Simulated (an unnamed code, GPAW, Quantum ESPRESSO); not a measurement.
# Bands by layer and vacuum level of monolayer GaS, part 7 of 8

Aim: the bands that angle-resolved photoemission would see on monolayer GaS, and the vacuum level.

unnamed code, Quantum ESPRESSO 7.5 and GPAW 26.7.0; DFT, LDA, plane-wave PAW, default files, scalar-relativistic (the session's first sound run).

So far. Step 4 (Bands by layer): The largest force component on a free atom is 0.084 eV/Å. The relaxation held a dispersion term that this run leaves out, so the two needn't agree; the term doesn't enter the levels.

## 9. The same cell in GPAW

This step: DFT, LDA, PAW datasets of GPAW, plane waves, scalar-relativistic (GPAW 26.7.0).

GPAW, with its own PAW datasets and plane waves, is a further check on the main run's cell.

Contents of run.py:

```python
import json
import numpy as np
from ase import Atoms
from ase.parallel import paropen
from gpaw import GPAW, PW, FermiDirac, Mixer, MixerDif, setup_paths

atoms = Atoms(['S', 'Ga', 'Ga', 'S'],
              cell=[[3.603649, 0.0, 0.0], [-1.801824, 3.120851, 0.0], [0.0, 0.0, 19.567396]],
              scaled_positions=[[0.333333, 0.666667, 0.613844], [0.666667, 0.333333, 0.560955], [0.666667, 0.333333, 0.439045], [0.0, 0.0, 0.386156]],
              pbc=(True, True, True))
params = dict(mode=PW(420),
              xc='LDA',
              kpts={'size': (12, 12, 1), 'gamma': True},
              occupations=FermiDirac(0.02),
              nbands=-8,
              maxiter=200,
              txt='gs.txt',
              mixer=Mixer(0.05, 8, 80))
atoms.calc = calc = GPAW(**params)
atoms.get_potential_energy()
ef = calc.get_fermi_level()
nk, ns = len(calc.get_ibz_k_points()), calc.get_number_of_spins()
out = dict(free=atoms.get_potential_energy(force_consistent=True), ef=ef, nel=calc.get_number_of_electrons(), cell=atoms.cell[:], frac=atoms.get_scaled_positions(wrap=False),
           eig=[[calc.get_eigenvalues(k, s) for k in range(nk)] for s in range(ns)], forces=atoms.get_forces(apply_constraint=False))
out['v'] = calc.get_electrostatic_potential().mean(axis=(0, 1))
out['site_potential'] = calc.get_atomic_electrostatic_potentials()
dos = calc.dos(shift_fermi_level=False)
e = ef + np.arange(-30, 12, 0.05)
out['e'], out['dos'] = e - ef, dos.raw_dos(e, width=0.12)
kpts = [[0.333333, 0.333333, 0.0], [0.316667, 0.316667, 0.0], [0.3, 0.3, 0.0], [0.283333, 0.283333, 0.0], ..., [0.35, 0.3, 0.0]]  # list cut here
bands = calc.fixed_density(kpts=kpts, symmetry='off', txt='bands.txt', convergence={'bands': -2})
out['band_e'] = [[bands.get_eigenvalues(k, s) for k in range(len(kpts))] for s in range(ns)]
bands.write('bands.gpw', mode='all')
with paropen('out.json', 'w') as f:
    json.dump(out, f, default=lambda a: a.tolist())
```

The run is started by

```bash
$ OMP_NUM_THREADS=1 mpirun -n 4 gpaw python run.py > run.log
```

Numbers of over 12 decimals in the logs are rounded to 6 here.

The program printed:

```text
__  _  _
 | _ |_)|_||  |
 |__||  | ||/\| - 26.7.0

units:  Angstrom and eV
cores:  4
OpenMP: True

Versions:

Paths:

Git-hashes:

OMP_NUM_THREADS: 1

Environment variables:
  GPAW_CPUPY:          False
  GPAW_DEBUG:          False
  GPAW_MPI_BACKEND:    cgpaw
  GPAW_MPI_OPTIONS:    None
  GPAW_NO_C_EXTENSION: False
  GPAW_NO_GPU_MPI:     False
  GPAW_TRACE:          False
  GPAW_USE_GPUS:       False

Input parameters:
  mode=PW(ecut=420.0),
  kpts=MonkhorstPack(size=(12, 12, 1), gamma=True),
  maxiter=200,
  mixer=Pulay(name='pulay', nmaxold=8, beta=0.05, weight=80, sigma=0.015, g_ss=None),
  nbands=-8,
  occupations=Occupations(name='fermi-dirac', width=0.02, fixmagmom=False),
  xc=XC(name='LDA')

Diagonalizing LCAO Hamiltonian
Converting LCAO to pw mode

         S

            Ga

            Ga

       S

Atoms  # Å, Bohr magnetons
|   | symbol |         x |        y |         z |    initial magnetic moments |
|---|--------|-----------|----------|-----------|-----------------------------|
| 0 |      S | -0.000001 | 2.080568 | 12.011329 | ( 0.0000,  0.0000,  0.0000) |
| 1 |     Ga |  1.801826 | 1.040283 | 10.976429 | ( 0.0000,  0.0000,  0.0000) |
| 2 |     Ga |  1.801826 | 1.040283 |  8.590967 | ( 0.0000,  0.0000,  0.0000) |
| 3 |      S |  0.000000 | 0.000000 |  7.556067 | ( 0.0000,  0.0000,  0.0000) |

Unit cell  # Å
| periodic |         x |        y |         z |   lengths |     angles |
|----------|-----------|----------|-----------|-----------|------------|
|      yes |  3.603649 | 0.000000 |  0.000000 |  3.603649 |  90.000000 |
|      yes | -1.801824 | 3.120851 |  0.000000 |  3.603648 |  90.000000 |
|      yes |  0.000000 | 0.000000 | 19.567396 | 19.567396 | 119.999998 |

Number of symmetries: 1
Symmetry operations  # r_c * U_cc + t_c -> r_c
|   | kind |            matrix            |
|---|------|------------------------------|
| 0 |  E   |  1, 0, 0,  0, 1, 0,  0, 0, 1 |

BZ-sampling:
  Number of BZ points: 144
  Number of IBZ points: 74

  Monkhorst-Pack size: [12, 12, 1]
  Monkhorst-Pack shift: [0.041667, 0.041667, 0.0]

K-points  # in reciprocal-cell coordinates
|     |                                coordinates |     weight |
|-----|--------------------------------------------|------------|
|   0 | ( -0.00000000,  -0.00000000,   0.00000000) | 0.00694444 |
|   1 | ( -0.00000000,   0.08333333,   0.00000000) | 0.01388889 |
|   2 | ( -0.00000000,   0.16666667,   0.00000000) | 0.01388889 |
|   3 | ( -0.00000000,   0.25000000,   0.00000000) | 0.01388889 |
|   4 | ( -0.00000000,   0.33333333,   0.00000000) | 0.01388889 |
|   5 | ( -0.00000000,   0.41666667,   0.00000000) | 0.01388889 |
|   6 | ( -0.00000000,   0.50000000,   0.00000000) | 0.00694444 |
|   7 | (  0.08333333,  -0.41666667,   0.00000000) | 0.01388889 |
|   8 | (  0.08333333,  -0.33333333,   0.00000000) | 0.01388889 |
|   9 | (  0.08333333,  -0.25000000,   0.00000000) | 0.01388889 |
| ... |                                            |            |
|  73 | (  0.50000000,   0.50000000,   0.00000000) | 0.00694444 |

Plane wave coefficients: 4344
Cutoff: 420.0 eV

Spin-components: 1 (collinear spins)
Bands:           17
Projectors:      20
Spin-degeneracy: 2
Datatype:        complex128

  Storage: CPU
  Wave functions: 85_121_312 bytes (21_280_328 per core)
  Projectors: 115_164_128 bytes (28_791_032 per core)

Parallelization:
  kpt:    4
  domain: 1
  band:   1

Density:
  Valence electrons: 18.0
  Components: 1
  Grid points: [18 18 96]
  Charge: 0.0  # |e|

Potential:
  Grid points: [18 18 96]

species:
  S:
    name:    Sulfur
    Z:       16.0
    valence: 6
    core:    10
    charge:  0.0  # [|e|]
    file:    S.LDA.gz
    compensation charges:
      type: gauss
      rc: 0.24  # [Å]
      lmax: 2
    cutoffs:
      filter: 1.77  # [Å]
      core: 1.66  # [Å]
    projectors
    | kind |    occ | energy [eV] | rcut [Å] |
    |------|--------|-------------|----------|
    |   3s |  2.000 |     -17.278 |    0.974 |
    |   3p |  4.000 |      -7.106 |    0.979 |
    |    s |        |       9.933 |    0.974 |
    |    p |        |      20.105 |    0.979 |
    |    d |        |       0.000 |    0.900 |

    Using partial waves for S as LCAO basis

  Ga:
    name:    Gallium
    Z:       31.0
    valence: 3
    core:    28
    charge:  0.0  # [|e|]
    file:    Ga.LDA.gz
    compensation charges:
      type: gauss
      rc: 0.37  # [Å]
      lmax: 2
    cutoffs:
      filter: 2.06  # [Å]
      core: 4.17  # [Å]
    projectors
    | kind |    occ | energy [eV] | rcut [Å] |
    |------|--------|-------------|----------|
    |   4s |  2.000 |      -9.167 |    1.164 |
    |   4p |  1.000 |      -2.734 |    1.164 |
    |    s |        |      18.045 |    1.164 |
    |    p |        |      24.478 |    1.164 |
    |    d |        |       0.000 |    1.164 |

    Using partial waves for Ga as LCAO basis

Reference energy: -127265.280093  # eV

eigensolver:
  PPCG
  Converge bands: occupied
  niter=2

density mixing:
  Pulay-Mixer
  Linear mixing parameters: 0.05
  Old densities: 8
  Fourier metric: weight=80, sigma=0.015

occupation numbers:
  Fermi-Dirac:
    width: 0.0200  # eV

poisson solver:
  ecut: 3360.0  # eV

xc functional:
  name: None

convergence criteria:
- Maximum [total energy] change in last 3 cyles: 0.0005 eV / valence electron
- Maximum integral of absolute [dens]ity change: 0.0001 electrons / valence electron
- Maximum integral of absolute [eigenst]ate change: 4e-08 eV^2 / valence electron
maximum number of iterations: 200

SCF iterations
|iter     |      energy | eigst |  dens |
|---------|-------------|-------|-------|
|iter:   1|  -19.333323 | -0.20 |       |
|iter:   2|  -19.279866 | -1.68 | -0.92 |
|iter:   3|  -19.009152 | -2.03 | -0.96 |
|iter:   4|  -18.979045 | -2.73 | -1.22 |
|iter:   5|  -18.949802 | -2.52 | -1.35 |
|iter:   6|  -18.955550 | -2.98 | -1.65 |
|iter:   7|  -18.941907 | -3.01 | -1.83 |
|iter:   8|  -18.941894 | -4.61 | -2.57 |
|iter:   9|  -18.941733c| -4.85 | -2.75 |
|iter:  10|  -18.941736c| -6.17 | -3.42 |
|iter:  11|  -18.941727c| -5.98 | -3.32 |
|iter:  12|  -18.941726c| -7.46c| -4.05c|

Converged in 12 steps
Energy contributions relative to reference atoms: (reference = -127265.280093)

Energy contributions:
  Kinetic:          45.669120
  Coulomb:         -41.131295
  Zero:              0.120860
  External:          0.000000
  Xc:              -23.600411
  Entropy:           0.000000
  Spinorbit:         0.000000
  ----------------------------
  Free energy:     -18.941726
  Extrapolated:    -18.941726

dipole moment: (-3.846355, -11.105244, -0.000280)  # |e|*Ang

Fermi level: -1.436
Eigenvalues  # (at kpt = [-0.000, -0.000, 0.000])
| band index |      eig [eV] | occ [0-2] |
|------------|---------------|-----------|
|          0 |       -16.033 |     2.000 |
|          1 |       -15.799 |     2.000 |
|          2 |        -8.567 |     2.000 |
|          3 |        -5.708 |     2.000 |
|          4 |        -3.534 |     2.000 |
|          5 |        -3.534 |     2.000 |
|          6 |        -3.455 |     2.000 |
|          7 |        -3.455 |     2.000 |
|          8 |        -2.484 |     2.000 |
|          9 |        -0.219 |     0.000 |
|         10 |         0.891 |     0.000 |
|         11 |         2.603 |     0.000 |
|         12 |         2.603 |     0.000 |
|         13 |         3.428 |     0.000 |
|         14 |         3.438 |     0.000 |
|         15 |         3.804 |     0.000 |
|         16 |         3.804 |     0.000 |

Gap: 2.137 eV
Transition (v -> c):
  (s=0, k=10, n=8, [0.08, -0.17, 0.00]) -> (s=0, k=0, n=9, [-0.00, -0.00, 0.00])
Direct/indirect transitions are different
Direct gap: 2.265 eV
Transition at: (s=0, k=0, n=8, [-0.00, -0.00, 0.00])

Forces  # eV/Ang
|        x |        y |        z |
|----------|----------|----------|
|  0.00003 | -0.00002 |  0.31220 |  # S    0
| -0.00003 |  0.00002 | -0.09093 |  # Ga   1
| -0.00002 |  0.00001 |  0.09095 |  # Ga   2
|  0.00001 | -0.00001 | -0.31229 |  # S    3

```

Numbers from this step:

```
free energy                                                         : -18.94 eV
Fermi energy                                                        : -1.436 eV
gap on the k-mesh                                                   : 2.137 eV
ionisation potential, upper face                                    : 6.263 eV
upper vacuum level less the lowest empty level (Kohn–Sham affinity) : 4.126 eV
ionisation potential, lower face                                    : 6.263 eV
```

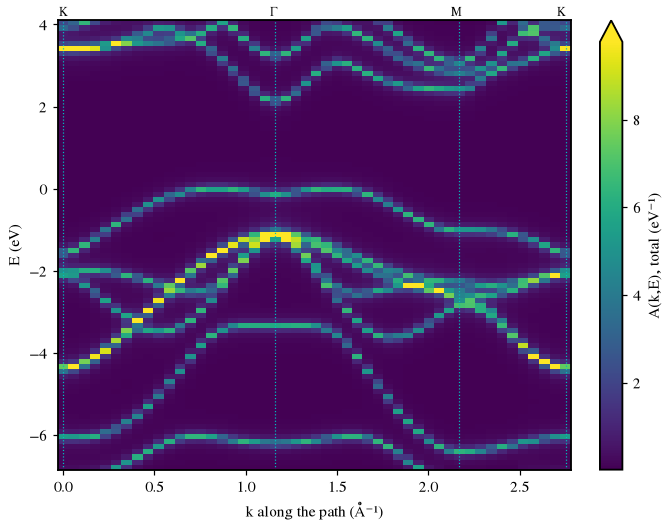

A(k,E), total over k along the path and E. Zero: valence-band maximum.

Peaks of A(k,E) at the labelled points: for each region the eleven nearest the zero at most, each over 6 % of that point's highest, and the highest may be left out; weight and spread sum the levels within three half widths or 0.3 eV, so near peaks share levels. Peaks of the spectral function, the first 40 of 65 rows:

| point | weight on | E (eV) | A (1/eV) | weight near the peak | rms spread of levels (eV) |
| --- | --- | --- | --- | --- | --- |
| K | total | -6.06 | 6.361 | 1 | 0 |
| K | total | -4.36 | 12.68 | 2 | 0 |
| K | total | -2.06 | 12.39 | 2 | 0 |
| K | total | -1.56 | 6.402 | 1 | 0 |
| K | total | 3.44 | 12.39 | 2 | 0 |
| K | total | 3.96 | 6.376 | 1 | 0 |
| K | top | -6.06 | 2.775 | 0.437 | 0 |
| K | top | -4.36 | 5.393 | 0.851 | 0 |
| K | top | -2.06 | 4.93 | 0.798 | 0 |
| K | top | -1.56 | 1.369 | 0.21 | 0 |
| K | top | 3.44 | 2.873 | 0.463 | 0 |
| K | top | 3.96 | 2.064 | 0.325 | 0 |
| K | middle | -6.06 | 0.81 | 0.127 | 0 |
| K | middle | -4.36 | 1.89 | 0.298 | 0 |
| K | middle | -2.06 | 2.529 | 0.404 | 0 |
| K | middle | -1.56 | 3.663 | 0.58 | 0 |
| K | middle | 3.44 | 6.645 | 1.074 | 0 |
| K | middle | 3.96 | 2.248 | 0.349 | 0 |
| Γ | total | -6.22 | 6.152 | 1 | 0 |
| Γ | total | -3.36 | 6.221 | 1 | 0 |
| Γ | total | -1.16 | 16.4 | 4 | 0.04 |
| Γ | total | -1.1 | 16.45 | 4 | 0.04 |
| Γ | total | -0.12 | 6.282 | 1 | 0 |
| Γ | total | 2.14 | 6.378 | 1 | 0 |
| Γ | total | 3.24 | 6.257 | 1 | 0 |
| Γ | top | -6.22 | 1.25 | 0.203 | 0 |
| Γ | top | -3.36 | 2.45 | 0.394 | 0 |
| Γ | top | -1.16 | 7.707 | 1.886 | 0.04 |
| Γ | top | -1.1 | 7.789 | 1.886 | 0.04 |
| Γ | top | -0.12 | 2.285 | 0.363 | 0 |
| Γ | top | 2.14 | 2.668 | 0.418 | 0 |
| Γ | top | 3.24 | 2.767 | 0.443 | 0 |
| Γ | middle | -6.22 | 3.652 | 0.594 | 0 |
| Γ | middle | -3.36 | 1.321 | 0.213 | 0 |
| Γ | middle | -1.18 | 1.009 | 0.228 | 0.039 |
| Γ | middle | -0.12 | 1.71 | 0.274 | 0 |
| Γ | middle | 2.14 | 1.041 | 0.163 | 0 |
| Γ | middle | 3.24 | 0.722 | 0.115 | 0 |
| M | total | -6.4 | 6.271 | 1 | 0 |
| M | total | -2.84 | 7.094 | 2 | 0.081 |

The planar mean, electrostatic potential oscillates, so the rows of the table below give means over windows of 1 Å about each position, cut where the curve ends. Its maxima inside the range that stand out by 2 % of the span (Å: eV): 8.2: -8.63, 9.8: 2.75, 11.4: -8.63. Its minima: 7.5: -14.6, 8.6: -9.99, 11.0: -9.99, 12.0: -14.6.

From the valence-band maximum. Planar mean, electrostatic potential against z; means over each step:

| z (Å) | planar mean, electrostatic potential (eV) |
| --- | --- |
| 0 | 6.26 |
| 1 | 6.26 |
| 2 | 6.26 |
| 3 | 6.26 |
| 4 | 6.26 |
| 5 | 6.24 |
| 6 | 5.75 |
| 7 | -2.56 |
| 8 | -10.9 |
| 9 | -4.38 |
| 10 | 1.26 |
| 11 | -8.24 |
| 12 | -10.6 |
| 13 | 3.41 |
| 14 | 6.13 |
| 15 | 6.26 |
| 16 | 6.26 |
| 17 | 6.26 |
| 18 | 6.26 |
| 19 | 6.26 |

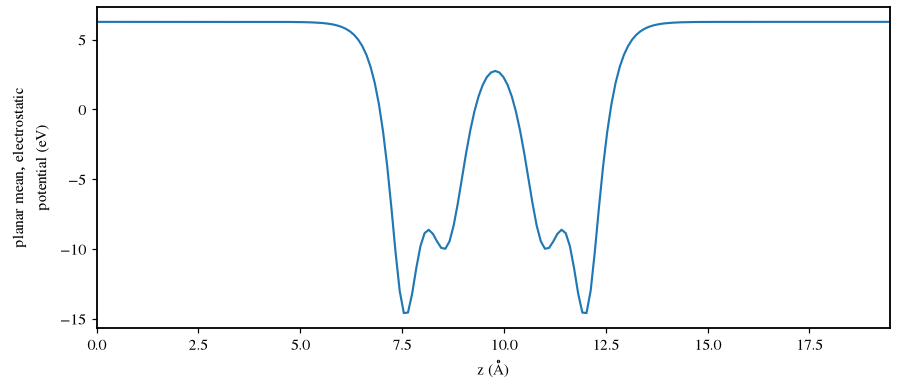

Planar mean, electrostatic potential against z.

The DOS has structure finer than the step of the table below, so its rows give means over 1 eV, whole bins alone (the curve runs from -14.9 to 5.67 eV). Peaks (eV: height): -12.1: 4.91, -6.1: 4.44, -3.4: 4.96, -2.4: 6.52, 3.7: 4.88, 4.3: 2.92, 5.3: 4.13.

DOS against E, zero at the valence-band maximum; means over each step:

| E (eV) | DOS (states/eV/cell) |
| --- | --- |
| -14 | 0.141 |
| -13 | 1.69 |
| -12 | 2.17 |
| -11 | 0 |
| -10 | 0 |
| -9 | 0 |
| -8 | 4.5e-5 |
| -7 | 1.11 |
| -6 | 1.96 |
| -5 | 0.446 |
| -4 | 1.48 |
| -3 | 3.06 |
| -2 | 3.57 |
| -1 | 1.49 |
| 0 | 0.893 |
| 1 | 0 |
| 2 | 0.154 |
| 3 | 2.53 |
| 4 | 2.94 |
| 5 | 1.78 |

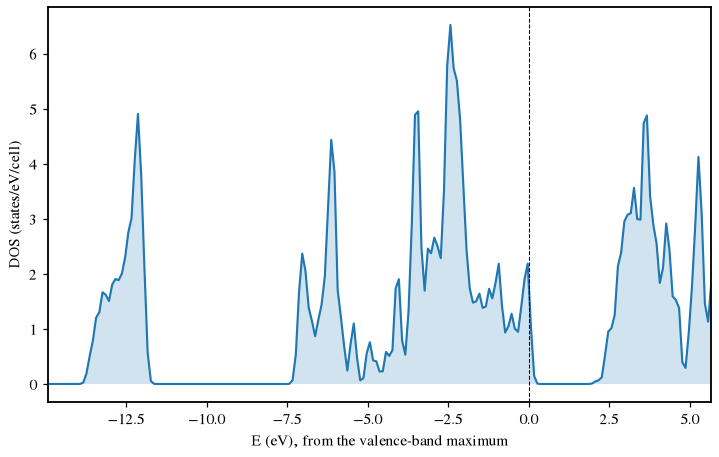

DOS against E.

Levels are drawn here with a half width of 0.05 eV, so heights of A(k,E) don't compare between steps with other widths.

(Continued in part 8 of 8.)

[Logs are printed without paths, hosts, clocks, repeated set-up lines and the standing remarks that a program may print on its own settings, such as how far it seeks lower states.]

[Hosts, paths, dates, database ids (printed as entryN), source tags and the programs' standing remarks are cut or masked in the printed files.]

[Maps of the electrostatic potential energy from the unnamed code leave out the sawtooth potential of an applied field or a dipole correction, so their vacuum need not be flat; work functions include it.]
